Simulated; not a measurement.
# Charge state 0 of Se_P in BP (F-43m)

Aim: the structure, spin and electronic states of Se_P in BP (F-43m) with charge 0. The model is a cell of 54 host atoms with 1 P taken out and 1 Se put in.

Program: an electronic-structure code. Level of theory: plane-wave PAW DFT, r2SCAN; relaxation and single points of a defect supercell. Results are calculated unless marked as measured.

## (1) Set-up

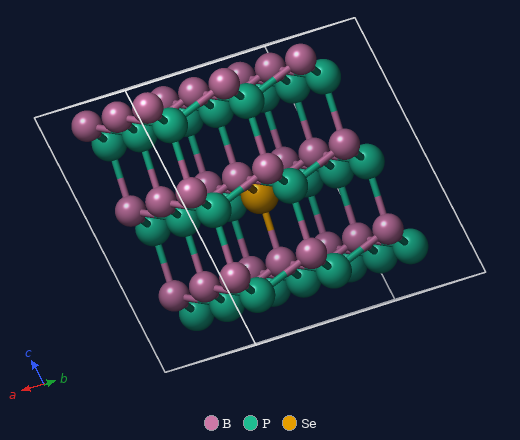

Start, viewed slightly off an axis; boron pink, phosphorus teal, selenium orange.

The cell holds 54 atoms: 27 B, 26 P and 1 Se. Its edges and angles: a = 9.623 Å, b = 9.623 Å, c = 9.623 Å, α = 60.0°, β = 60.0°, γ = 60.0°. It derives from BP (space group F-43m). Nearest the centre at fractional (0.250, 0.583, 0.583): Se10 at 0.00 Å, B35 at 1.96 Å, B29 at 1.96 Å, B17 at 1.96 Å, B33 at 1.96 Å, P28 at 3.21 Å, P14 at 3.21 Å, P6 at 3.21 Å.

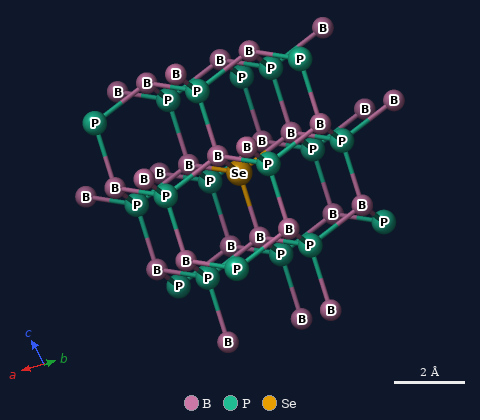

The atoms within 5 Å of the centre.

Structure file:

```xyz
54
Lattice="0.0000 6.8046 6.8046 6.8046 0.0000 6.8046 6.8046 6.8046 0.0000" Properties=species:S:1:pos:R:3 pbc="T T T"
B     0.0000    0.0000    0.0000
P     3.4023    3.4023    3.4023
B     2.2682    2.2682    0.0000
P     5.6705    5.6705    3.4023
B     4.5364    4.5364    0.0000
P     7.9386    7.9386    3.4023
B     2.2682    0.0000    2.2682
P     5.6705    3.4023    5.6705
B     4.5364    2.2682    2.2682
Se    7.9386    5.6705    5.6705
B     6.8046    4.5364    2.2682
P    10.2068    7.9386    5.6705
B     4.5364    0.0000    4.5364
P     7.9386    3.4023    7.9386
B     6.8046    2.2682    4.5364
P    10.2068    5.6705    7.9386
B     9.0727    4.5364    4.5364
P    12.4750    7.9386    7.9386
B     0.0000    2.2682    2.2682
P     3.4023    5.6705    5.6705
B     2.2682    4.5364    2.2682
P     5.6705    7.9386    5.6705
B     4.5364    6.8046    2.2682
P     7.9386   10.2068    5.6705
B     2.2682    2.2682    4.5364
P     5.6705    5.6705    7.9386
B     4.5364    4.5364    4.5364
P     7.9386    7.9386    7.9386
B     6.8046    6.8046    4.5364
P    10.2068   10.2068    7.9386
B     4.5364    2.2682    6.8046
P     7.9386    5.6705   10.2068
B     6.8046    4.5364    6.8046
P    10.2068    7.9386   10.2068
B     9.0727    6.8046    6.8046
P    12.4750   10.2068   10.2068
B     0.0000    4.5364    4.5364
P     3.4023    7.9386    7.9386
B     2.2682    6.8046    4.5364
P     5.6705   10.2068    7.9386
B     4.5364    9.0727    4.5364
P     7.9386   12.4750    7.9386
B     2.2682    4.5364    6.8046
P     5.6705    7.9386   10.2068
B     4.5364    6.8046    6.8046
P     7.9386   10.2068   10.2068
B     6.8046    9.0727    6.8046
P    10.2068   12.4750   10.2068
B     4.5364    4.5364    9.0727
P     7.9386    7.9386   12.4750
B     6.8046    6.8046    9.0727
P    10.2068   10.2068   12.4750
B     9.0727    9.0727    9.0727
P    12.4750   12.4750   12.4750
```

Screening for the image-charge correction: ε∞ = 9.31, ε0 = 9.42, computed on the host (DFPT, PBEsol, on the r2SCAN cell), and a cell off the functional's own equilibrium shifts the ionic part.

The cell's shortest repeat is 9.6 Å.

Spin is on, and the cell's moment is fixed at 1 μB.

## (2) Geometry, r2SCAN

Random displacements of about 0.05 Å break the site symmetry at the start, so that the relaxation can reach a distorted minimum if there is one. Forces are taken on a 2×2×2 shifted mesh. The electron count is odd, so at least one spin is unpaired; this run locks the moment at 1 μB.

q0_M1.relax/input.yaml reads:

```yaml
crystal:
  lattice:
    - [0.0, 2.26818541, 2.26818541]
    - [2.26818541, 0.0, 2.26818541]
    - [2.26818541, 2.26818541, 0.0]
  atoms:
    - { symbol: B, position: [0.0, 0.0, 0.0] }
    - { symbol: P, position: [0.75, 0.75, 0.75] }
  supercell: [3, 3, 3]
  defects: [{ substitution: { at: 9, symbol: Se } }]
basis:
  ecutwfc: 500
  xc_grid: 2
hamiltonian:
  xc: r2scan
  pseudopotentials: { kind: paw, paw: { folder: soft_1 } }
kpoints:
  mp_grid: { grid: [2, 2, 2], shift: [0.5, 0.5, 0.5] }
magnetization:
  spin_polarized: true
  initial_magnetization: 1
  spin_locking: { lock_magnetization: hard }
scf:
  occupations: { method: fixed }
  max_iter: 60
output:
  forces: true
  charged_corrections: { epsilon: 9.31, static_epsilon: 9.42 }
relax:
  f_tol: 0.02
  max_steps: 80
  random_displacement: { amplitude: 0.05, seed: 2105 }
checkpoint:
  write: "../q0_M1.relax.run"
  compress: false
  write_wavefunctions: true
  write_every: 100000
```

Launch:

```
> dft run input.yaml --threads 4 --pin off --max-ram 7536MiB --backend cpu --events-out ev --progress --plain --runs-dir out
```

Numbers of over 12 decimals in the logs are rounded to 6 here.

The program printed:

```text
[... repeated set-up lines and file paths are left out, and long positions are rounded to six places ...]
Warning: This run holds its total moment fixed (magnetization.spin_locking.lock_magnetization: hard) and mixes its density by anderson or broyden (scf.mixing.algorithm, typed or taken by auto). [...]
Engine: dft, aarch64-unknown-linux-gnu
Pseudopotentials: kind: paw
Pseudopotential: B, paw, valence charge 3, recommended cutoff 500 eV (meta_gga), soft_1/B.paw
Pseudopotential: P, paw, valence charge 5, recommended cutoff 500 eV (meta_gga), soft_1/P.paw
Pseudopotential: Se, paw, valence charge 16, recommended cutoff 500 eV (meta_gga), soft_1/Se.paw
Functional definition: r2SCAN
  parameter k0 = 0.174
  parameter k1 = 0.065
  parameter a1 = 4.9479
  exchange = r2scan_x(k0 = k0, k1 = k1, a1 = a1)
  correlation = r2scan_c
Crystal: 54 atoms, lattice volume = 630.129 Å³
Basis set: ecut = 500 eV, 16049 PW (Γ), exchange–correlation on 144×144×144 points (8 copies of the dense FFT grid, shifted against one another)
Bands: 168, of which v1, the nominal top of the filled ones, is band 114 counted from 1 (113 counted from 0)
Symmetry: 1 space group operations
k-points: 4 of 8 (time reversal used)
Non-local potential: B, projectors of the file, l = 0: 2, l = 1: 2, l = 2: 1
Non-local potential: P, projectors of the file, l = 0: 2, l = 1: 2, l = 2: 1
Non-local potential: Se, projectors of the file, l = 0: 2, l = 1: 2, l = 2: 3, l = 3: 1
PAW form: soft (Blöchl's): semilocal exchange-correlation on the pseudo side does not see the compensation charge
PAW frozen core: B, regenerated for the run's functional (the file was generated under x = pbe(κ = 0.804, μ = 0.219515), c = pbe(β = 0.066725))
PAW frozen core: P, regenerated for the run's functional (the file was generated under x = pbe(κ = 0.804, μ = 0.219515), c = pbe(β = 0.066725))
PAW frozen core: Se, regenerated for the run's functional (the file was generated under x = pbe(κ = 0.804, μ = 0.219515), c = pbe(β = 0.066725))
PAW one-centre angular grid: B, 302 points (default); XC on 223 of its mesh's 2233 points in the sphere
PAW one-centre angular grid: P, 302 points (default); XC on 160 Gauss nodes
PAW one-centre angular grid: Se, 590 points (default); XC on 160 Gauss nodes
Initial density: superposition of atomic densities (chi_scale 0.1, normalization cell, long waves kept (reshape's long-wave potential 0.22 eV rms))
Starting moments: Σ|m| = 1 μB on 54 of 54 sites
Initial wavefunctions: pseudopotential atomic-orbital guess
Functional: x = r2scan, c = r2scan; τ floored in thin density (d = 2e-4 eV/Å³)
SCF iter   1: F=—  HF=-29478.487493 eV  |F-HF|=—  |Δ(HF+E_count)|=         —  Δρ=4.37e-2 (↑4.32e-2 ↓4.37e-2)  dr2=6.01e1  dr2_τ=1.44e0  dr2_m=2.47e-3  M=1.000 μB ∫|m|=1.000 μB  β_m=1.20  ethr=3.10e-3  ⟨swp⟩=5.8  Hψ=4736  notcnv=0  defer=398
preconditioner: auto → Resta (q_TF=auto, 2.301 Å⁻¹)  ε∞=4.4  [insulator: Δε(μ)=0.048 eV  Ē_g=11.736 eV  n_scr=136 (ndim 8)  ℏωp=21.8 eV  f_vac=0.000  ε∞_Penn≈4.4]
spin=Collinear: Resta preconditioning applied to the charge; magnetization (m = ρ↑ − ρ↓) channel mixes plain (no charge-response kernel on spin).
SCF iter   2: F=—  HF=-29470.018690 eV  |F-HF|=—  |Δ(HF+E_count)|=    8.47e0  Δρ=3.00e-2 (↑2.99e-2 ↓3.00e-2)  dr2=2.65e1  dr2_τ=4.71e-2  dr2_m=1.59e-4  M=1.000 μB ∫|m|=1.006 μB  β_m=1.20  ethr=3.10e-3  ⟨swp⟩=3.0  Hψ=2362  notcnv=0  defer=405  κ⁻¹=1.0e0(r=1)
SCF iter   3: F=—  HF=-29465.439037 eV  |F-HF|=—  |Δ(HF+E_count)|=    4.58e0  Δρ=1.05e-2 (↑1.05e-2 ↓1.04e-2)  dr2=2.61e0  dr2_τ=9.69e-3  dr2_m=4.37e-4  M=1.000 μB ∫|m|=1.021 μB  β_m=1.20  ethr=3.10e-3  ⟨swp⟩=5.5  Hψ=2051  notcnv=0  defer=406  κ⁻¹=5.3e-2(r=2)
SCF iter   4: F=—  HF=-29465.320325 eV  |F-HF|=—  |Δ(HF+E_count)|=   1.19e-1  Δρ=5.55e-3 (↑5.54e-3 ↓5.55e-3)  dr2=8.34e-1  dr2_τ=2.22e-3  dr2_m=3.30e-5  M=1.000 μB ∫|m|=1.019 μB  β_m=1.20  ethr=1.15e-3  ⟨swp⟩=2.8  Hψ=1796  notcnv=0  defer=412  κ⁻¹=5.0e-3(r=3)
SCF iter   5: F=—  HF=-29465.305560 eV  |F-HF|=—  |Δ(HF+E_count)|=   1.48e-2  Δρ=1.38e-3 (↑1.38e-3 ↓1.35e-3)  dr2=8.40e-2  dr2_τ=7.14e-4  dr2_m=2.87e-4  M=1.000 μB ∫|m|=1.020 μB  β_m=1.20  ethr=3.67e-4  ⟨swp⟩=3.2  Hψ=1925  notcnv=0  defer=418  κ⁻¹=3.5e-4(r=4)
SCF iter   6: F=—  HF=-29465.284271 eV  |F-HF|=—  |Δ(HF+E_count)|=   2.13e-2  Δρ=8.02e-4 (↑8.02e-4 ↓7.95e-4)  dr2=1.32e-2  dr2_τ=2.09e-4  dr2_m=1.29e-5  M=1.000 μB ∫|m|=1.019 μB  β_m=1.20  ethr=3.70e-5  ⟨swp⟩=3.5  Hψ=1914  notcnv=0  defer=420  κ⁻¹=6.7e-5(r=5)
SCF iter   7: F=—  HF=-29465.286371 eV  |F-HF|=—  |Δ(HF+E_count)|=   2.10e-3  Δρ=2.79e-4 (↑2.58e-4 ↓2.79e-4)  dr2=1.66e-3  dr2_τ=1.96e-5  dr2_m=2.32e-5  M=1.000 μB ∫|m|=1.018 μB  β_m=1.20  ethr=5.81e-6  ⟨swp⟩=3.2  Hψ=1913  notcnv=0  defer=420  κ⁻¹=1.3e-5(r=6)
SCF iter   8: F=—  HF=-29465.286322 eV  |F-HF|=—  |Δ(HF+E_count)|=   4.90e-5  Δρ=1.83e-4 (↑1.83e-4 ↓1.72e-4)  dr2=7.42e-4  dr2_τ=5.18e-6  dr2_m=4.43e-6  M=1.000 μB ∫|m|=1.018 μB  β_m=1.20  ethr=7.33e-7  ⟨swp⟩=2.0  Hψ=2268  notcnv=0  defer=420  κ⁻¹=7.7e-6(r=7)
SCF iter   9: F=—  HF=-29465.286306 eV  |F-HF|=—  |Δ(HF+E_count)|=   1.67e-5  Δρ=6.12e-5 (↑5.96e-5 ↓6.12e-5)  dr2=4.88e-5  dr2_τ=3.53e-7  dr2_m=1.02e-6  M=1.000 μB ∫|m|=1.019 μB  β_m=1.20  ethr=3.27e-7  ⟨swp⟩=2.1  Hψ=1895  notcnv=0  defer=420  κ⁻¹=9.5e-7(r=8)
SCF iter  10: F=—  HF=-29465.286336 eV  |F-HF|=—  |Δ(HF+E_count)|=   3.08e-5  Δρ=2.71e-5 (↑2.68e-5 ↓2.71e-5)  dr2=2.31e-5  dr2_τ=1.12e-7  dr2_m=1.09e-7  M=1.000 μB ∫|m|=1.018 μB  β_m=1.20  ethr=4.41e-9  ⟨swp⟩=5.1  Hψ=3758  notcnv=0  κ⁻¹=5.1e-7(r=8)
SCF iter  11: F=—  HF=-29465.286335 eV  |F-HF|=—  |Δ(HF+E_count)|=   1.77e-6  Δρ=6.58e-6 (↑6.58e-6 ↓6.49e-6)  dr2=9.70e-7  dr2_τ=1.87e-8  dr2_m=6.94e-8  M=1.000 μB ∫|m|=1.018 μB  β_m=1.20  ethr=4.41e-9  ⟨swp⟩=2.5  Hψ=4126  notcnv=0  κ⁻¹=6.6e-7(r=8)
SCF iter  12: F=-29465.286334 eV  HF=-29465.286334 eV  |F-HF|=2.78e-7  |Δ(HF+E_count)|=   1.78e-7  Δρ=3.47e-6 (↑3.10e-6 ↓3.47e-6)  dr2=1.65e-7  dr2_τ=5.57e-9  dr2_m=5.96e-9  M=1.000 μB ∫|m|=1.018 μB  ethr=4.27e-10  ⟨swp⟩=3.5  Hψ=3045  notcnv=0
SCF 1 converged in 12 iterations: F = -29465.286334 eV  dr2 = 1.65e-7
  greatest PAW one-centre occupation: 1.000 electrons in one spin orbital (limit 2), on the Se atom at site 9 (counted from 0), in its partial waves of l = 2
relax step   1: F+E_penalty+E_count = -29465.28633418 eV  Δ(F+E_penalty+E_count) = +0.000e0 eV  max|allowed force component| = 2.095e0 eV/Å  Δτ_max = 0.0000 Å  (12 SCF iters, dr2 threshold 1.00e-5 eV, accepted)
[... the SCF cycles and remarks between the steps are left out from here to the last step ...]
relax step   2: F+E_penalty+E_count = -29466.57533210 eV  Δ(F+E_penalty+E_count) = -1.289e0 eV  max|allowed force component| = 9.784e-1 eV/Å  Δτ_max = 0.1013 Å  (8 SCF iters, dr2 threshold 1.00e-4 eV, accepted)
relax step   3: F+E_penalty+E_count = -29466.92255433 eV  Δ(F+E_penalty+E_count) = -3.472e-1 eV  max|allowed force component| = 8.606e-2 eV/Å  Δτ_max = 0.0570 Å  (6 SCF iters, dr2 threshold 5.98e-5 eV, accepted)
relax step   4: F+E_penalty+E_count = -29466.92104704 eV  Δ(F+E_penalty+E_count) = +1.507e-3 eV  max|allowed force component| = 1.187e-1 eV/Å  Δτ_max = 0.0153 Å  (8 SCF iters, dr2 threshold 4.63e-7 eV, rejected (line search))
SCF iter   1: F=—  HF=-29466.924280 eV  |F-HF|=—  |Δ(HF+E_count)|=         —  Δρ=2.75e-4 (↑2.75e-4 ↓2.73e-4)  dr2=2.26e-3  dr2_τ=1.77e-4  dr2_m=4.92e-6  M=1.000 μB ∫|m|=1.019 μB  β_m=1.20  ethr=9.62e-6  ⟨swp⟩=5.9  Hψ=2677  notcnv=0  defer=419
SCF iter   2: F=—  HF=-29466.924333 eV  |F-HF|=—  |Δ(HF+E_count)|=   5.26e-5  Δρ=1.92e-4 (↑1.91e-4 ↓1.92e-4)  dr2=9.85e-4  dr2_τ=1.33e-6  dr2_m=2.65e-7  M=1.000 μB ∫|m|=1.019 μB  β_m=1.20  ethr=9.97e-7  ⟨swp⟩=2.2  Hψ=1768  notcnv=0  defer=419  κ⁻¹=1.0e0(r=1)
SCF iter   3: F=—  HF=-29466.924129 eV  |F-HF|=—  |Δ(HF+E_count)|=   2.04e-4  Δρ=7.80e-5 (↑7.74e-5 ↓7.80e-5)  dr2=1.19e-4  dr2_τ=2.30e-7  dr2_m=1.69e-7  M=1.000 μB ∫|m|=1.019 μB  β_m=1.20  ethr=4.34e-7  ⟨swp⟩=2.0  Hψ=1883  notcnv=0  defer=419  κ⁻¹=1.2e-1(r=2)
SCF iter   4: F=—  HF=-29466.924116 eV  |F-HF|=—  |Δ(HF+E_count)|=   1.30e-5  Δρ=3.55e-5 (↑3.55e-5 ↓3.51e-5)  dr2=2.25e-5  dr2_τ=3.59e-8  dr2_m=3.52e-8  M=1.000 μB ∫|m|=1.019 μB  β_m=1.20  ethr=5.24e-8  ⟨swp⟩=2.0  Hψ=1876  notcnv=0  defer=411  κ⁻¹=6.4e-3(r=3)
SCF iter   5: F=—  HF=-29466.923927 eV  |F-HF|=—  |Δ(HF+E_count)|=   1.88e-4  Δρ=1.37e-5 (↑1.12e-5 ↓1.37e-5)  dr2=1.97e-6  dr2_τ=4.47e-9  dr2_m=4.89e-8  M=1.000 μB ∫|m|=1.019 μB  β_m=1.20  ethr=9.89e-9  ⟨swp⟩=2.0  Hψ=1873  notcnv=0  defer=410  κ⁻¹=6.7e-4(r=4)
SCF iter   6: F=—  HF=-29466.923928 eV  |F-HF|=—  |Δ(HF+E_count)|=   5.03e-7  Δρ=7.37e-6 (↑7.37e-6 ↓6.29e-6)  dr2=6.86e-7  dr2_τ=1.49e-9  dr2_m=6.89e-9  M=1.000 μB ∫|m|=1.019 μB  β_m=1.20  ethr=8.69e-10  ⟨swp⟩=2.0  Hψ=1835  notcnv=0  defer=410  κ⁻¹=3.4e-4(r=5)
SCF iter   7: F=—  HF=-29466.923928 eV  |F-HF|=—  |Δ(HF+E_count)|=   6.94e-8  Δρ=1.70e-6 (↑1.70e-6 ↓1.65e-6)  dr2=5.62e-8  dr2_τ=2.57e-10  dr2_m=3.15e-9  M=1.000 μB ∫|m|=1.019 μB  β_m=1.20  ethr=4.41e-11  ⟨swp⟩=3.0  Hψ=4516  notcnv=0  κ⁻¹=2.8e-5(r=6)
SCF iter   8: F=-29466.923928 eV  HF=-29466.923928 eV  |F-HF|=1.16e-8  |Δ(HF+E_count)|=   3.68e-8  Δρ=1.01e-6 (↑9.15e-7 ↓1.01e-6)  dr2=1.65e-8  dr2_τ=8.57e-11  dr2_m=2.14e-10  M=1.000 μB ∫|m|=1.019 μB  ethr=2.48e-11  ⟨swp⟩=4.0  Hψ=3577  notcnv=0
SCF 5 converged in 8 iterations: F = -29466.923928 eV  dr2 = 1.65e-8
relax step   5: F+E_penalty+E_count = -29466.92392799 eV  Δ(F+E_penalty+E_count) = -1.374e-3 eV  max|allowed force component| = 1.616e-2 eV/Å  Δτ_max = 0.0059 Å  (8 SCF iters, accepted)
NSCF: frozen V_eff on 4 k-points
the band table was solved once a step of the walk had ended and its energy, with any forces and stress, was formed, with the checks that follow a solve (7947 applications of the Hamiltonian). They found nothing against the state; [...]
iter 1 solved again at ethr=7.27e-12 eV; its pass at ethr=3.10e-3 eV (dr2=1.65e-8 eV) is discarded
SCF iter   1: F=—  HF=-29466.923928 eV  |F-HF|=—  |Δ(HF+E_count)|=         —  Δρ=1.01e-6 (↑9.15e-7 ↓1.01e-6)  dr2=1.65e-8  dr2_τ=8.57e-11  dr2_m=2.16e-10  M=1.000 μB ∫|m|=1.019 μB  β_m=1.20  ethr=7.27e-12  ⟨swp⟩=1.0  Hψ=3760  notcnv=0
SCF iter   2: F=-29466.923928 eV  HF=-29466.923928 eV  |F-HF|=7.27e-9  |Δ(HF+E_count)|=   6.62e-9  Δρ=7.52e-7 (↑7.52e-7 ↓7.39e-7)  dr2=9.78e-9  dr2_τ=4.03e-11  dr2_m=1.58e-11  M=1.000 μB ∫|m|=1.019 μB  ethr=7.27e-12  ⟨swp⟩=3.0  Hψ=3188  notcnv=0
SCF 6 converged in 2 iterations: F = -29466.923928 eV  dr2 = 9.78e-9
NSCF: frozen V_eff on 4 k-points
the band table was solved once a step of the walk had ended and its energy, with any forces and stress, was formed, with the checks that follow a solve (4968 applications of the Hamiltonian). They found nothing against the state; [...]
SCF converged after 2 iterations
Stability not checked: this state was not tested for a lower state beside it, because the mixer in use, unlike msr1, does not test its closes by its own steps (another_mixer; see scf.mixing.algorithm and scf.lower_state_search)
Magnetization: 1.0000 μB (114.0000 up, 113.0000 down)
Absolute magnetization: 1.0197 μB (∫|ρ↑−ρ↓|, with the PAW one-centre terms)
Spin contamination: 0.0005 ħ² per cell (⟨S²⟩ above its minimum at these occupations)
Per-site moments (μB) at R_I (Å): [(0.00418848, 0.808811), (0.00413374, 0.809661), (0.00571497, 0.809027), [... 51 left out ...]
Free energy (F): -29466.923928 eV
Harris-Foulkes:  -29466.923928 eV  (|F-HF|=7.27e-9)
Internal energy: -29466.923928 eV  (E = F + TS)
E sigma→0 (E₀):  -29466.923928 eV
Fermi energy:    10.986964 (↑ 10.986964, ↓ 9.097865) eV
--- Per-component energies (eV) ---
  E_band       = 127.469011
  E_kinetic    = 3305.330983
  E_local      = -4910.274478  (includes V_loc(G=0)·N_el)
  E_nonlocal   = 665.153806
  E_hartree    = 2189.004556
  E_xc         = -2755.366861
  E_vxc        = -2977.632276  (∫ρ·V_xc dr)
  E_paw        = -19007.803870  (= ΣΔE_a)
  E_vpaw       = -468.653224  (= ΣTr[D̂ρ^β])
  E_aug_tail   = 0.000006  (compensation charges beyond the density's cutoff)
  E_vtau       = 135.535347  (kinetic-family band-sum trace: ∫τ·v_τ [+ j·A + Jᵃ·Aᵃ] dr)
  E_ewald      = -8948.343471
  E_core_change = -4.624598  (= ΣΔE_core)
  E_smearing   = -0.000000  (= −TS)
  E_closure    = 0.000000  (closes the sum)
  Σ components = -29466.923928   (vs F -29466.923928, Δ=0.00e0)
--- Forces (eV/Å), atoms counted from 1 ---
  atom   1  B     -0.00102566    -0.00063051     0.00034240
  atom   2  P     -0.00176824    -0.00148338     0.00246782
  [... 5 atoms left out ...]
  atom   8  P     -0.00280259     0.00361805     0.00140528
  [... 1 atom left out ...]
  atom  10  Se     0.00197982     0.00801579    -0.01617835
  [... 3 atoms left out ...]
  atom  14  P      0.00034298    -0.00310350     0.00629300
  [... 1 atom left out ...]
  atom  16  P      0.00131726     0.00026177     0.00123332
  atom  17  B     -0.00185949    -0.00160287    -0.00253089
  [... 4 atoms left out ...]
  atom  22  P      0.00216152     0.00064814    -0.00238790
  [... 3 atoms left out ...]
  atom  26  P     -0.00477481     0.00067364     0.00112337
  [... 2 atoms left out ...]
  atom  29  B     -0.00020455    -0.00121233    -0.00398148
  [... 3 atoms left out ...]
  atom  33  B     -0.00397226    -0.00619947     0.00009097
  [... 1 atom left out ...]
  atom  35  B      0.00119351     0.00193560     0.00344522
  [... 19 atoms left out ...]
  max |Σ_I F_I| component: 5.42e-3 eV/Å
--- Band table (eV; the first three rows and the last of 8) ---
  k-point 0 ↑: bands = ["-40.9864", "-40.9861", "-40.9860", "-40.9747", [... 160 left out ...] "15.7051", "15.8545", "15.8546", "16.8535"]
  k-point 1 ↑: bands = ["-40.9864", "-40.9861", "-40.9860", "-40.9747", [... 160 left out ...] "15.7875", "15.7943", "15.9031", "15.9676"]
  [... further k-points left out ...]
--- Relaxed structure (5 steps of the walk, 4 accepted, 0 SCFs on fresh bases) ---
  F+E_penalty+E_count = -29466.92392799 eV   max|allowed force component| = 1.616e-2 eV/Å
  atoms:
    - { symbol: B, position: [-0.000714, 0.000304, 0.001308] }
    - { symbol: P, position: [0.249385, 0.250108, 0.251114] }
    [... 5 atoms left out ...]
    - { symbol: P, position: [0.248895, 0.582974, 0.249780] }
    [... 1 atom left out ...]
    - { symbol: Se, position: [0.249293, 0.583373, 0.584194] }
    [... 3 atoms left out ...]
    - { symbol: P, position: [0.248945, 0.919057, 0.249773] }
    [... 1 atom left out ...]
    - { symbol: P, position: [0.248732, 0.919117, 0.583748] }
    - { symbol: B, position: [-0.014883, 0.672054, 0.673005] }
    [... 4 atoms left out ...]
    - { symbol: P, position: [0.585077, 0.248772, 0.583948] }
    [... 3 atoms left out ...]
    - { symbol: P, position: [0.585035, 0.583001, 0.249770] }
    [... 2 atoms left out ...]
    - { symbol: B, position: [0.338021, 0.319162, 0.672998] }
    [... 3 atoms left out ...]
    - { symbol: B, position: [0.338002, 0.672028, 0.320172] }
    [... 1 atom left out ...]
    - { symbol: B, position: [0.337144, 0.671190, 0.672173] }
    [... 19 atoms left out ...]
```

Run time: 5.2 min. Hardware: 4 threads of Arm Neoverse V2, shared host; peak memory 3.7 GiB.

(Continued in part 2 of 2.)

[Logs are printed without paths, hosts, clocks, repeated set-up lines and the standing remarks that a program may print on its own settings, such as how far it seeks lower states.]

[Hosts, paths, dates, database ids (printed as entryN), source tags and the programs' standing remarks are cut or masked in the printed files.]

[A defect's name tells the site on which it was built; relaxed atoms can leave that site.]

[For some hosts the program warned that the k-mesh of the response run may be too coarse for force constants and the static dielectric constant; such warnings are not shown here.]
